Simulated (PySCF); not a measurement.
**H2 (hydrogen): levels of theory compared**

Aim: a comparison of 5 runs (CCSD(T)/cc-pV(D+d)Z, CCSD(T)/cc-pVDZ, CCSD(T)/cc-pV(T+d)Z, CCSD(T)/cc-pVTZ, CCSD(T)/cc-pVQZ) of H2 (hydrogen). 

The results are computed with PySCF 2.14.0.

**Experimental background.**

H₂ is two protons held by a single σ bond made of one electron pair, and its light nuclei make zero-point motion and isotopic mass matter in almost every measured energy. Coulomb explosion imaging of a supersonic jet gives an equilibrium distance of 1.34 a.u., from a Morse fit to the measured potential [9]. This is unusually short against the accepted value of about 1.4 a.u. and is a poor test of a calculated bond length.

The strength of the bond has been measured very precisely in D₂. Laser spectroscopy of a supersonic beam gives an adiabatic ionization energy of 124745.39374 ± 0.00003 cm⁻¹ between rovibrational ground levels, and a thermochemical cycle then gives D₀ = 36748.36228 ± 0.00003 cm⁻¹ for the centroid of the N = 0 level [5]. The static well depth of D₂ is greater than D₀ by the zero-point energy, roughly 0.19 eV. The static adiabatic ionization energy lies above the measured one by roughly 0.09 eV, because the ion is more weakly bound and has less zero-point energy.

Rotation of H₂ appears in the Raman spectrum of para-enriched gas at about 3 bar and room temperature, with lines at 355 (J = 0→2), 586 (1→3), 812 (2→4) and 1032 cm⁻¹ (3→5) [6]. High in the ground-state well, the v = 11 levels of H₂ with J = 1, 3, 4 and 5 lie at 32937.7554 ± 0.0016, 33186.4791 ± 0.0016, 33380.1025 ± 0.0033 and 33615.5371 ± 0.0018 cm⁻¹ above v = 0, J = 0; they were extracted from two-photon EF–X transitions using known EF level energies [7]. They test the anharmonic part of the potential, not a harmonic frequency.

Electronic excitation weakens the bond. In VUV absorption of D₂, the B state has its v = 0 and v = 1 levels (J = 0) at 90633.47 and 91575.79 cm⁻¹ above the ground level, each ± 0.03 cm⁻¹ [4], a much smaller vibrational spacing than in the ground state. The C ¹Πᵤ⁻ level with v = 0, J = 1 lies at 99424.672 ± 0.006 cm⁻¹, an earlier laser value quoted in [4]. The Q(1) line of the D–X (0,0) band of D₂ is at 113162.66 ± 0.06 cm⁻¹ [8].

Electron energy loss shows broader envelopes. Fits averaged over beam energies of 14–25 keV put the main excitation peak at 12.67 ± 0.02 eV in H₂ and 12.80 ± 0.04 eV in D₂, for gas at about 30 K [2]. A fit with three excitation peaks at 18.6 keV, on gas with 96 % D₂, gives 11.793 ± 0.020, 12.730 ± 0.005 and 14.875 ± 0.011 eV [3]. The two D₂ values near 12.8 eV are not the same quantity: the first is the only excitation peak in its fit, the second is one of three.

The closed shell interacts only weakly with rare gases. At room temperature, the second virial coefficient of the deuteron shielding of dilute D₂, after subtraction of an estimated bulk susceptibility term, is −0.55 ± 0.20 in He, 0.27 ± 0.09 in Ne and −3.78 ± 0.62 ppm mL/mol in Ar [1]. The Ne value is a small difference of two large terms and is opposite in sign to the calculated −0.38 ppm mL/mol, so its sign is not secure.

Sources

[1] "Weak intermolecular interactions in gas-phase NMR" (2011, arXiv:1107.5261)
[2] "Electron scattering on hydrogen and deuterium molecules at 14-25 keV by the "Troitsk nu-mass" experiment" (2016, arXiv:1603.04243)
[3] "Precision measurement of the electron energy-loss function in tritium and deuterium gas for the KATRIN experiment" (2021, arXiv:2105.06930)
[4] "VUV Fourier-transform absorption study of the Lyman and Werner bands in D2" (2012, arXiv:1204.3024)
[5] "Improved Ionization and Dissociation Energies of the Deuterium Molecule" (2022, arXiv:2202.00532)
[6] "Reconversion of Parahydrogen Gas in Surfactant-Coated Glass NMR Tubes" (2023, doi:10.3390/molecules28052329)
[7] "Precision measurements and test of molecular theory in highly excited vibrational states of H2 (v = 11)" (2016, doi:10.1007/s00340-016-6570-1)
[8] "VUV Spectroscopic Study of the D^1\Pi State of Molecular Deuterium" (2013, arXiv:1301.0415)
[9] "Determination of the He-He, Ne-Ne, Ar-Ar, and H$_{2}$ interaction potential by wave function imaging" (2018, arXiv:1802.02787)

The runs below aren't set against these values.

## (1) Starting point

H2: 2 atoms, total charge 0, spin state singlet. SMILES: `[H][H]`. Geometry: relaxed at PBE0-D4/def2-TZVP.

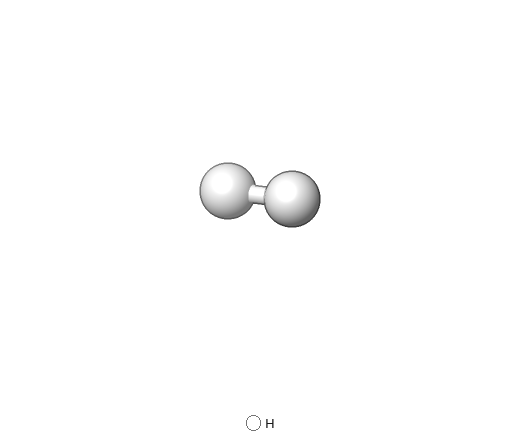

Viewed from a chosen angle; hydrogen white.

## (2) The energy at CCSD(T)/cc-pV(D+d)Z (run 1)

Input file run.py:

```python
from pyscf import gto, cc

mol = gto.M(
    atom=[
    ('H', (0.319300, -0.099200, 0.165500)),
    ('H', (-0.319300, 0.099200, -0.165500)),
],
    verbose=4,
    basis='cc-pv(d+d)z',
    max_memory=1860,
    charge=0,
)

mf = mol.RHF()
mf.conv_tol = 1e-10
mf.kernel()
if not mf.converged:
    mf = mf.newton().run(mf.mo_coeff, mf.mo_occ)

mycc = cc.CCSD(mf)
mycc.kernel()
e_t = mycc.ccsd_t()
e_final = mycc.e_tot + e_t
print('Final energy', e_final)
```

Launch:

```bash
OMP_NUM_THREADS=1 python run.py
```

The log of the run:

```text
PySCF version 2.14.0

[INPUT] num. atoms = 2
[INPUT] num. electrons = 2
[INPUT] charge = 0
[INPUT] spin (= nelec alpha-beta = 2S) = 0
[INPUT] symmetry False subgroup None
[INPUT] Mole.unit = angstrom
[INPUT] Symbol           X                Y                Z      unit          X                Y                Z       unit  Magmom
[INPUT]  1 H      0.319300000000  -0.099200000000   0.165500000000 AA    0.603389551574  -0.187460831557   0.312749673616 Bohr   0.0
[INPUT]  2 H     -0.319300000000   0.099200000000  -0.165500000000 AA   -0.603389551574   0.187460831557  -0.312749673616 Bohr   0.0

nuclear repulsion = 0.709214241353574
number of shells = 4
number of NR pGTOs = 14
number of NR cGTOs = 10
basis = cc-pv(d+d)z
ecp = {}

[... 29 lines left out ...]
converged SCF energy = -1.12874376680968
[... 11 lines left out ...]
Init t2, MP2 energy = -1.1551709064658  E_corr(MP2) -0.026427139656118
[... 8 lines left out ...]
CCSD converged
[... 2 lines left out ...]
Final energy -1.163526221053838
```

It took 1.3 s on 1 thread of Arm Neoverse N1, shared host; peak memory 0.12 GiB.

## (3) A single-point energy at CCSD(T)/cc-pVDZ (run 2)

Input file input.py:

```python
from pyscf import gto, scf, cc

system = gto.M(
    atom='''
H        0.319300      -0.099200       0.165500
H       -0.319300       0.099200      -0.165500
''',
    verbose=4,
    basis='cc-pvdz',
    max_memory=1860,
    charge=0,
)

hf = scf.RHF(system)
hf.conv_tol = 1e-10
hf.kernel()
if not hf.converged:
    hf = hf.newton().run(hf.mo_coeff, hf.mo_occ)

mycc = cc.CCSD(hf)
mycc.kernel()
e_t = mycc.ccsd_t()
e_tot = mycc.e_tot + e_t
print('Final energy', e_tot)
```

Launch:

```bash
OMP_NUM_THREADS=1 python input.py
```

The log of the run:

```text
PySCF version 2.14.0

[INPUT] num. atoms = 2
[INPUT] num. electrons = 2
[INPUT] charge = 0
[INPUT] spin (= nelec alpha-beta = 2S) = 0
[INPUT] symmetry False subgroup None
[INPUT] Mole.unit = angstrom
[INPUT] Symbol           X                Y                Z      unit          X                Y                Z       unit  Magmom
[INPUT]  1 H      0.319300000000  -0.099200000000   0.165500000000 AA    0.603389551574  -0.187460831557   0.312749673616 Bohr   0.0
[INPUT]  2 H     -0.319300000000   0.099200000000  -0.165500000000 AA   -0.603389551574   0.187460831557  -0.312749673616 Bohr   0.0

nuclear repulsion = 0.709214241353574
number of shells = 6
number of NR pGTOs = 14
number of NR cGTOs = 10
basis = cc-pvdz
ecp = {}

[... 29 lines left out ...]
converged SCF energy = -1.12874376680968
[... 11 lines left out ...]
Init t2, MP2 energy = -1.15517090646579  E_corr(MP2) -0.0264271396561181
[... 8 lines left out ...]
CCSD converged
[... 2 lines left out ...]
Final energy -1.1635262210538388
```

Wall time 1 s (1 thread of Arm Neoverse N1, shared host); peak memory 0.1 GiB.

Runs 3 to 4 aren't shown in full; the table further down has their settings and results.

## (4) The energy at CCSD(T)/cc-pVQZ (run 5)

Input file job.py:

```python
from pyscf import gto, cc

system = gto.Mole()
system.atom = '''
H      0.603390    -0.187461     0.312750
H     -0.603390     0.187461    -0.312750
'''
system.max_memory = 1860
system.verbose = 4
system.unit = 'bohr'
system.basis = 'cc-pvqz'
system.charge = 0
system.build()

mf = system.RHF()
mf.conv_tol = 1e-10
mf.kernel()
if not mf.converged:
    mf = mf.newton().run(mf.mo_coeff, mf.mo_occ)

mycc = cc.CCSD(mf)
mycc.kernel()
e_t = mycc.ccsd_t()
e_final = mycc.e_tot + e_t
print('Final energy', e_final)
```

Launch:

```bash
OMP_NUM_THREADS=1 python job.py
```

The log of the run:

```text
PySCF version 2.14.0

[INPUT] num. atoms = 2
[INPUT] num. electrons = 2
[INPUT] charge = 0
[INPUT] spin (= nelec alpha-beta = 2S) = 0
[INPUT] symmetry False subgroup None
[INPUT] Mole.unit = bohr
[INPUT] Symbol           X                Y                Z      unit          X                Y                Z       unit  Magmom
[INPUT]  1 H      0.319300237297  -0.099200089136   0.165500172715 AA    0.603390000000  -0.187461000000   0.312750000000 Bohr   0.0
[INPUT]  2 H     -0.319300237297   0.099200089136  -0.165500172715 AA   -0.603390000000   0.187461000000  -0.312750000000 Bohr   0.0

nuclear repulsion = 0.709213664561387
number of shells = 20
number of NR pGTOs = 64
number of NR cGTOs = 60
basis = cc-pvqz
ecp = {}

[... 31 lines left out ...]
converged SCF energy = -1.13338741428719
[... 11 lines left out ...]
Init t2, MP2 energy = -1.16651950915618  E_corr(MP2) -0.0331320948689866
[... 8 lines left out ...]
CCSD converged
[... 2 lines left out ...]
Final energy -1.1737844583951043
```

Wall time 2.8 s (1 thread of Arm Neoverse N1, shared host); peak memory 0.18 GiB.

## (5) The series

```
run                level  energy (Eh)  dipole moment (D) of the reference  HOMO energy (eV)  LUMO energy (eV)  wall time
  1  CCSD(T)/cc-pV(D+d)Z    -1.163526                                0.00            -16.07              5.34      1.3 s
  2      CCSD(T)/cc-pVDZ    -1.163526                                0.00            -16.07              5.34        1 s
  3  CCSD(T)/cc-pV(T+d)Z    -1.172328                                0.00            -16.13              4.53      1.4 s
  4      CCSD(T)/cc-pVTZ    -1.172328                                0.00            -16.13              4.53      1.2 s
  5      CCSD(T)/cc-pVQZ    -1.173784                                0.00            -16.14              4.00      2.8 s
```

## (6) What came out

| quantity | value |
| --- | --- |
| run 5: total energy | -1.17378 Eh |
| run 5: dipole moment (Hartree–Fock density) | 0.00 D |
| run 5: HOMO energy (Hartree–Fock orbitals) | -16.14 eV |
| run 5: LUMO energy (Hartree–Fock orbitals) | 4.00 eV |
| run 5: HOMO–LUMO gap (Hartree–Fock orbitals) | 20.14 eV |
| run 5: correlation energy | -40.4 mEh |
| run 5: (T) correction | 0.00 mEh |
| run 5: T1 diagnostic | 0.006 |

**Reading.** Over the runs the total energy spans 0.279 eV. All runs together took 7.8 s, the longest 2.8 s.
